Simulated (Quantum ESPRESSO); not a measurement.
# Energy-loss spectra of TlBr at finite momentum

What would EELS show for TlBr at finite q?

Program: Quantum ESPRESSO 7.5. Level of theory: DFT, PBE, plane waves with norm-conserving potentials (PseudoDojo), scalar-relativistic, Liouville-Lanczos linear response at finite momentum transfer. Results are calculated unless marked as measured.

### Step 1. The starting structure

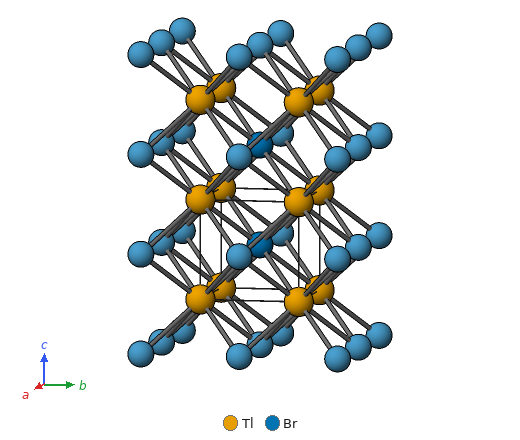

Start, viewed slightly off an axis; thallium orange, bromine blue. 1×1×2 cells are drawn. Some periodic images of atoms are drawn too.

As a file:

```cif
data_structure
_symmetry_space_group_name_H-M 'P 1'
_symmetry_Int_Tables_number 1
_cell_length_a 3.9800
_cell_length_b 3.9800
_cell_length_c 3.9800
_cell_angle_alpha 90.000
_cell_angle_beta 90.000
_cell_angle_gamma 90.000
_cell_volume 63.04
loop_
_atom_site_label
_atom_site_type_symbol
_atom_site_fract_x
_atom_site_fract_y
_atom_site_fract_z
_atom_site_occupancy
Tl1 Tl 0.00000 0.00000 0.00000 1
Br2 Br 0.50000 0.50000 0.50000 1
```

### Step 2. Ground state

First the ground state: is it a metal or has it a gap?

This step: DFT, PBE, plane waves with norm-conserving potentials (PseudoDojo), scalar-relativistic, ground state (Quantum ESPRESSO 7.5).

Contents of scf.in:

```
&control
  calculation = 'scf'
  prefix = 'x'
  outdir = './tmp'
  pseudo_dir = './'
  verbosity = 'high'
/
&system
  ibrav = 0
  nat = 2
  ntyp = 2
  ecutwfc = 70
  occupations = 'smearing'
  smearing = 'fd'
  degauss = 0.003675
  nbnd = 14
/
&electrons
  conv_thr = 1e-09
  electron_maxstep = 100
/
ATOMIC_SPECIES
  Tl 1.0 Tl.upf
  Br 1.0 Br.upf
CELL_PARAMETERS angstrom
  3.980000000000 0.000000000000 0.000000000000
  0.000000000000 3.980000000000 0.000000000000
  0.000000000000 0.000000000000 3.980000000000
ATOMIC_POSITIONS crystal
  Tl 0.000000000000 0.000000000000 0.000000000000
  Br 0.500000000000 0.500000000000 0.500000000000
K_POINTS automatic
  6 6 6 0 0 0
```

Launch:

```bash
mpirun -n 4 pw.x -nk 4 -in scf.in
```

The program printed:

```text
for quantum simulation of materials; please cite

     using ibrav=0 with symmetry is DISCOURAGED, use correct ibrav instead

     G-vector sticks info
     --------------------
     sticks:   dense  smooth     PW     G-vecs:    dense   smooth      PW
     Sum        1265    1265    373                33641    33641    5449

     Using Slab Decomposition

     bravais-lattice index     =            0
     lattice parameter (alat)  =       7.5211  a.u.
[...]
hartree contribution      =      28.06034295 Ry
     xc contribution           =     -48.72502937 Ry
     ewald contribution        =    -101.64499649 Ry

     convergence has been achieved in   9 iterations

     XML data file, charge density, pseudopotentials, collected wavefunctions

                                        0.00s GPU  (     177 calls)

=------------------------------------------------------------------------------=
   JOB DONE.
=------------------------------------------------------------------------------=
[key lines of the parts left out:]
!    total energy              =    -153.20310554 Ry
the Fermi energy is     6.2658 ev
```

Run time: 6.3 s. Hardware: 4 MPI ranks of Arm Neoverse V1, shared host; peak memory 0.08 GiB.

Numbers from this step:

| Quantity | Value |
| --- | --- |
| total energy | -153.2 Ry |
| gap on the k-mesh | 1.864 eV |
| direct gap on the mesh | 1.864 eV |

There is a gap, 1.86 eV on this mesh (points off the mesh can give less).

### Step 3. Ground state with the final occupations

With the gap or the metal settled, the ground state is repeated with the fitting occupations, and the later steps take its density.

scf.in: that of step 2 with these lines changed.

```diff
@@ -12,6 +12,3 @@
   ecutwfc = 70
-  occupations = 'smearing'
-  smearing = 'fd'
-  degauss = 0.003675
-  nbnd = 14
+  occupations = 'fixed'
 /
```

Launch:

```bash
mpirun -n 4 pw.x -nk 4 -in scf.in
```

The program printed:

```text
[banner, memory and clock lines left out]

     using ibrav=0 with symmetry is DISCOURAGED, use correct ibrav instead

     G-vector sticks info

     bravais-lattice index     =            0
     lattice parameter (alat)  =       7.5211  a.u.
     unit-cell volume          =     425.4473 (a.u.)^3
     number of atoms/cell      =            2
     number of atomic types    =            2
     number of electrons       =        20.00
     number of Kohn-Sham states=           10
[...]
!    total energy              =    -153.20310554 Ry
     estimated scf accuracy    <          1.9E-10 Ry

     The total energy is the sum of the following terms:
     one-electron contribution =     -30.89342157 Ry
     hartree contribution      =      28.06034615 Ry
     xc contribution           =     -48.72503364 Ry
     ewald contribution        =    -101.64499649 Ry

     convergence has been achieved in   9 iterations

     XML data file, charge density, pseudopotentials, collected wavefunctions

                                        0.00s GPU  (     189 calls)
```

Wall time 5 s (4 MPI ranks); peak memory 0.08 GiB.

### Step 4. Loss function, TDDFT

At finite momentum transfer the loss function −Im 1/ε shows plasmons and single-particle transitions.

This step: DFT, PBE, plane waves with norm-conserving potentials (PseudoDojo), scalar-relativistic, Liouville-Lanczos linear response at finite momentum transfer (Quantum ESPRESSO 7.5).

Contents of eels.in:

```
&lr_input
  prefix = 'x'
  outdir = './tmp'
  restart = .false.
/
&lr_control
  calculator = 'lanczos'
  itermax = 300
  q1 = 0.19003
  q2 = 0.0
  q3 = 0.0
  approximation = 'TDDFT'
  pseudo_hermitian = .true.
/
```

Contents of spectrum.in:

```
&lr_input
  prefix = 'x'
  outdir = './tmp'
  eels = .true.
  itermax0 = 300
  itermax = 20000
  extrapolation = 'osc'
  epsil = 0.02205
  units = 1
  start = 0.0
  end = 40
  increment = 0.08
/
```

Launch:

```bash
mpirun -n 4 turbo_eels.x -nk 4 -in eels.in
turbo_spectrum.x -in spectrum.in
```

The program printed:

```text
[banner, memory and clock lines left out]

     IMPORTANT: XC functional enforced from input :
     Exchange-correlation= PBE
                           (   1   4   3   4   0   0   0)
     Any further DFT definition will be discarded

     G-vector sticks info

     I. Timrov, N. Vast, R. Gebauer, and S. Baroni,
     Electron energy loss and inelastic x-ray scattering cross sections
     from time-dependent density-functional perturbation theory
     Phys. Rev. B 88, 064301 (2013); ibid. 91, 139901 (2015).

     I. Timrov, N. Vast, R. Gebauer, and S. Baroni,
     to time-dependent density-functional perturbation theory
     Comp. Phys. Commun. 196, 460 (2015).

     O. Motornyi, N. Vast, I. Timrov, O. Baseggio, S. Baroni, and A. Dal Corso
     Electron energy loss spectroscopy of bulk gold with ultrasoft
     pseudopotentials and the Liouville-Lanczos method
     Phys. Rev. B  102, 035156 (2020).

     Using the TDDFT approximation

     Transferred momentum: q = (   0.19003   0.00000   0.00000  ) in units 2*pi/a

     G-vector sticks info

     bravais-lattice index     =            0
     lattice parameter (alat)  =       7.5211  a.u.
     unit-cell volume          =     425.4473 (a.u.)^3
     number of atoms/cell      =            2
     number of atomic types    =            2
     number of electrons       =        20.00
     number of Kohn-Sham states=           10
     kinetic-energy cutoff     =      70.0000  Ry
     charge density cutoff     =     280.0000  Ry
     Exchange-correlation= PBE
                           (   1   4   3   4   0   0   0)

     celldm(1)=   7.521110  celldm(2)=   0.000000  celldm(3)=   0.000000
     celldm(4)=   0.000000  celldm(5)=   0.000000  celldm(6)=   0.000000

     crystal axes: (cart. coord. in units of alat)
               a(1) = (   1.000000   0.000000   0.000000 )
               a(2) = (   0.000000   1.000000   0.000000 )
               a(3) = (   0.000000   0.000000   1.000000 )

     reciprocal axes: (cart. coord. in units 2 pi/alat)
               b(1) = (  1.000000  0.000000  0.000000 )
               b(2) = (  0.000000  1.000000  0.000000 )
               b(3) = (  0.000000  0.000000  1.000000 )

     ./Tl.upf
     Pseudo is Norm-conserving + core correction, Zval = 13.0
     Generated using ONCVPSP code by D. R. Hamann
     Using radial grid of 2032 points,  6 beta functions with:
                l(1) =   0
                l(2) =   0
                l(3) =   1
                l(4) =   1
                l(5) =   2
                l(6) =   2

     ./Br.upf
     Pseudo is Norm-conserving + core correction, Zval =  7.0
     Generated using ONCVPSP code by D. R. Hamann
     Using radial grid of 1098 points,  6 beta functions with:
                l(1) =   0
                l(2) =   0
                l(3) =   1
                l(4) =   1
                l(5) =   2
                l(6) =   2

     atomic species   valence    mass     pseudopotential
     Tl               13.00     1.00000     Tl( 1.00)
     Br                7.00     1.00000     Br( 1.00)

     48 Sym. Ops., with inversion, found

   Cartesian axes

     site n.     atom                  positions (alat units)
         1        Tl     tau(   1) = (   0.0000000   0.0000000   0.0000000  )
         2        Br     tau(   2) = (   0.5000000   0.5000000   0.5000000  )

     number of k points=   120

     Number of k-points >= 100: set verbosity='high' to print them.

     Dense  grid:    33641 G-vectors     FFT dimensions: (  45,  45,  45)

     The potential is recalculated from file :

     Starting wfcs are   13 atomic wfcs

     Band Structure Calculation
     Davidson diagonalization with overlap

     ethr =  1.00E-11,  avg # of iterations = 12.2

     End of band structure calculation

     Number of k-points >= 100: set verbosity='high' to print the bands.

     highest occupied level (ev):     5.3264

     XML data file, pseudopotentials, collected wavefunctions

     bravais-lattice index     =            0
     lattice parameter (a_0)   =       7.5211  a.u.
     unit-cell volume          =     425.4473 (a.u.)^3
     number of atoms/cell      =            2
     number of atomic types    =            2
     kinetic-energy cut-off    =      70.0000  Ry
     charge density cut-off    =     280.0000  Ry
     Exchange-correlation= PBE
                           (   1   4   3   4   0   0   0)

     celldm(1)=    7.52111  celldm(2)=    0.00000  celldm(3)=    0.00000
     celldm(4)=    0.00000  celldm(5)=    0.00000  celldm(6)=    0.00000

     crystal axes: (cart. coord. in units of a_0)
               a(1) = (  1.0000  0.0000  0.0000 )
               a(2) = (  0.0000  1.0000  0.0000 )
               a(3) = (  0.0000  0.0000  1.0000 )

     reciprocal axes: (cart. coord. in units 2 pi/a_0)
               b(1) = (  1.0000  0.0000  0.0000 )
               b(2) = (  0.0000  1.0000  0.0000 )
               b(3) = (  0.0000  0.0000  1.0000 )

     Atoms inside the unit cell:

   Cartesian axes

     site n.  atom      mass           positions (a_0 units)
        1     Tl      1.0000   tau( 1) = (    0.00000    0.00000    0.00000  )
        2     Br      1.0000   tau( 2) = (    0.50000    0.50000    0.50000  )

      8 Sym.Ops. (no q -> -q+G )

                                    s                        frac. trans.

      isym =  1     identity

 cryst.   s( 1) = (     1          0          0      )
                  (     0          1          0      )
                  (     0          0          1      )

 cart.    s( 1) = (  1.0000000  0.0000000  0.0000000 )
                  (  0.0000000  1.0000000  0.0000000 )
                  (  0.0000000  0.0000000  1.0000000 )

 cryst.   s( 2) = (     1          0          0      )
                  (     0         -1          0      )
                  (     0          0         -1      )

 cart.    s( 2) = (  1.0000000  0.0000000  0.0000000 )
                  (  0.0000000 -1.0000000  0.0000000 )
                  (  0.0000000  0.0000000 -1.0000000 )

 cryst.   s( 3) = (     1          0          0      )
                  (     0          0         -1      )
                  (     0          1          0      )

 cart.    s( 3) = (  1.0000000  0.0000000  0.0000000 )
                  (  0.0000000  0.0000000  1.0000000 )
                  (  0.0000000 -1.0000000  0.0000000 )

 cryst.   s( 4) = (     1          0          0      )
                  (     0          0          1      )
                  (     0         -1          0      )

 cart.    s( 4) = (  1.0000000  0.0000000  0.0000000 )
                  (  0.0000000  0.0000000 -1.0000000 )
                  (  0.0000000  1.0000000  0.0000000 )

 cryst.   s( 5) = (     1          0          0      )
[...]
cart.    s( 5) = (  1.0000000  0.0000000  0.0000000 )
[...]
cryst.   s( 6) = (     1          0          0      )
[...]
cart.    s( 6) = (  1.0000000  0.0000000  0.0000000 )
[...]
cryst.   s( 7) = (     1          0          0      )
                  (     0          0         -1      )
                  (     0         -1          0      )

 cart.    s( 7) = (  1.0000000  0.0000000  0.0000000 )
                  (  0.0000000  0.0000000 -1.0000000 )
                  (  0.0000000 -1.0000000  0.0000000 )

 cryst.   s( 8) = (     1          0          0      )
                  (     0          0          1      )
                  (     0          1          0      )

 cart.    s( 8) = (  1.0000000  0.0000000  0.0000000 )
                  (  0.0000000  0.0000000  1.0000000 )
                  (  0.0000000  1.0000000  0.0000000 )

     G cutoff =  401.2012  (  33641 G-vectors)     FFT grid: ( 45, 45, 45)
     number of k points=   120
                       cart. coord. in units 2pi/a_0
        k(    1) = (   0.0000000   0.0000000   0.0000000), wk =   0.0092593
        k(    2) = (   0.1900300   0.0000000   0.0000000), wk =   0.0000000
        k(    3) = (   0.0000000   0.0000000   0.1666667), wk =   0.0370370
        k(    4) = (   0.1900300   0.0000000   0.1666667), wk =   0.0000000
        k(    5) = (   0.0000000   0.0000000   0.3333333), wk =   0.0370370
        k(    6) = (   0.1900300   0.0000000   0.3333333), wk =   0.0000000
        k(    7) = (   0.0000000   0.0000000  -0.5000000), wk =   0.0185185
        k(    8) = (   0.1900300   0.0000000  -0.5000000), wk =   0.0000000
        k(    9) = (   0.0000000   0.1666667   0.1666667), wk =   0.0370370
        k(   10) = (   0.1900300   0.1666667   0.1666667), wk =   0.0000000
        k(   11) = (   0.0000000   0.1666667   0.3333333), wk =   0.0740741
        k(   12) = (   0.1900300   0.1666667   0.3333333), wk =   0.0000000
        k(   13) = (   0.0000000   0.1666667  -0.5000000), wk =   0.0370370
        k(   14) = (   0.1900300   0.1666667  -0.5000000), wk =   0.0000000
        k(   15) = (   0.0000000   0.3333333   0.3333333), wk =   0.0370370
        k(   16) = (   0.1900300   0.3333333   0.3333333), wk =   0.0000000
[...]
k(  113) = (  -0.5000000  -0.3333333   0.3333333), wk =   0.0370370
        k(  114) = (  -0.3099700  -0.3333333   0.3333333), wk =   0.0000000
        k(  115) = (  -0.3333333  -0.5000000   0.3333333), wk =   0.0370370
        k(  116) = (  -0.1433033  -0.5000000   0.3333333), wk =   0.0000000
        k(  117) = (  -0.5000000   0.5000000   0.3333333), wk =   0.0370370
        k(  118) = (  -0.3099700   0.5000000   0.3333333), wk =   0.0000000
        k(  119) = (  -0.3333333  -0.5000000  -0.5000000), wk =   0.0092593
        k(  120) = (  -0.1433033  -0.5000000  -0.5000000), wk =   0.0000000

     ./Tl.upf
     Pseudo is Norm-conserving + core correction, Zval = 13.0
     Generated using ONCVPSP code by D. R. Hamann
     Using radial grid of 2032 points,  6 beta functions with:
                l(1) =   0
                l(2) =   0
                l(3) =   1
                l(4) =   1
                l(5) =   2
                l(6) =   2

     ./Br.upf
     Pseudo is Norm-conserving + core correction, Zval =  7.0
     Generated using ONCVPSP code by D. R. Hamann
     Using radial grid of 1098 points,  6 beta functions with:
                l(1) =   0
                l(2) =   0
                l(3) =   1
                l(4) =   1
                l(5) =   2
                l(6) =   2

     LANCZOS LINEAR-RESPONSE SPECTRUM CALCULATION

     Using the pseudo-Hermitian Lanczos algorithm

     Number of Lanczos iterations =    300

     Lanczos iteration:      1
     alpha(00000001)=  0.000000
     beta (00000001)=  0.680455
     gamma(00000001)=  0.680455
     z1=       1  0.000000000000000E+00  0.000000000000000E+00

     Lanczos iteration:      2
     alpha(00000002)=  0.000000
     beta (00000002)=  8.372506
     gamma(00000002)=  8.372506
     z1=       1  0.812725698716782E-01 -0.372329990703843E-17

     Lanczos iteration:      3
     alpha(00000003)=  0.000000
     beta (00000003)= 14.340510
     gamma(00000003)= 14.340510
     z1=       1  0.000000000000000E+00  0.000000000000000E+00

     Lanczos iteration:      4
     alpha(00000004)=  0.000000
     beta (00000004)= 19.962885
     gamma(00000004)= 19.962885
     z1=       1 -0.583828495135180E-01  0.194057688828314E-16

     Lanczos iteration:      5
     alpha(00000005)=  0.000000
     beta (00000005)= 30.693406
     gamma(00000005)= 30.693406
     z1=       1  0.000000000000000E+00  0.000000000000000E+00

     Lanczos iteration:      6
     alpha(00000006)=  0.000000
     beta (00000006)= 39.959589
     gamma(00000006)= 39.959589
     z1=       1  0.448445173261992E-01 -0.199177674638621E-16

     Lanczos iteration:      7
     alpha(00000007)=  0.000000
     beta (00000007)= 35.195577
     gamma(00000007)= 35.195577
     z1=       1  0.000000000000000E+00  0.000000000000000E+00

     Lanczos iteration:      8
     alpha(00000008)=  0.000000
     beta (00000008)= 34.182012
     gamma(00000008)= 34.182012
     z1=       1 -0.461742469127951E-01  0.282946798339620E-16

     Lanczos iteration:      9
     alpha(00000009)=  0.000000
     beta (00000009)= 36.596947
     gamma(00000009)= 36.596947
     z1=       1  0.000000000000000E+00  0.000000000000000E+00

     Lanczos iteration:     10
     alpha(00000010)=  0.000000
     beta (00000010)= 35.679602
     gamma(00000010)= 35.679602
     z1=       1  0.473614169214232E-01 -0.359188367899458E-16

[... 280 further cycles ...]
     Lanczos iteration:    291
     alpha(00000291)=  0.000000
     beta (00000291)= 35.029466
     gamma(00000291)= 35.029466
     z1=       1  0.000000000000000E+00  0.000000000000000E+00

     Lanczos iteration:    292
     alpha(00000292)=  0.000000
     beta (00000292)= 35.327387
     gamma(00000292)= 35.327387
     z1=       1 -0.688522578557505E-02 -0.744667219492839E-16

     Lanczos iteration:    293
     alpha(00000293)=  0.000000
     beta (00000293)= 34.997067
     gamma(00000293)= 34.997067
     z1=       1  0.000000000000000E+00  0.000000000000000E+00

     Lanczos iteration:    294
     alpha(00000294)=  0.000000
     beta (00000294)= 35.370127
     gamma(00000294)= 35.370127
     z1=       1  0.681260499048676E-02  0.831147784510181E-16

     Lanczos iteration:    295
     alpha(00000295)=  0.000000
     beta (00000295)= 34.979812
     gamma(00000295)= 34.979812
     z1=       1  0.000000000000000E+00  0.000000000000000E+00

     Lanczos iteration:    296
     alpha(00000296)=  0.000000
     beta (00000296)= 35.622520
     gamma(00000296)= 35.622520
     z1=       1 -0.668969064050292E-02 -0.864567800610595E-16

     Lanczos iteration:    297
     alpha(00000297)=  0.000000
     beta (00000297)= 35.111043
     gamma(00000297)= 35.111043
     z1=       1  0.000000000000000E+00  0.000000000000000E+00

     Lanczos iteration:    298
     alpha(00000298)=  0.000000
     beta (00000298)= 35.441296
     gamma(00000298)= 35.441296
     z1=       1  0.662735383457840E-02  0.859746668859429E-16

     Lanczos iteration:    299
     alpha(00000299)=  0.000000
     beta (00000299)= 34.884890
     gamma(00000299)= 34.884890
     z1=       1  0.000000000000000E+00  0.000000000000000E+00

     Lanczos iteration:    300
     alpha(00000300)=  0.000000
     beta (00000300)= 35.382956
     gamma(00000300)= 35.382956
     z1=       1 -0.653406422421857E-02 -0.789035344332644E-16
     End of Lanczos iterations

     Finished linear response calculation...

                                        0.00s GPU  (     150 calls)
                                        0.00s GPU  (    2250 calls)

     US routines

     EELS routines
                                        0.00s GPU  (     150 calls)
```

Wall time 3.2 min (4 MPI ranks); peak memory 0.18 GiB.

This step gave:

| Item | Value |
| --- | --- |
| f-sum rule violated by | 43.66 % |
| centre of weight of the strongest loss peak in the window | 17.22 eV |

(Part 1 of 2 ends here.)

[Machine, clock, banner and «Message from routine» lines are left out of the logs.]

[Logs are printed without paths, hosts, clocks, repeated set-up lines and the standing remarks that a program may print on its own settings, such as how far it seeks lower states.]

[Hosts, paths, dates, database ids (printed as entryN), source tags and the programs' standing remarks are cut or masked in the printed files.]
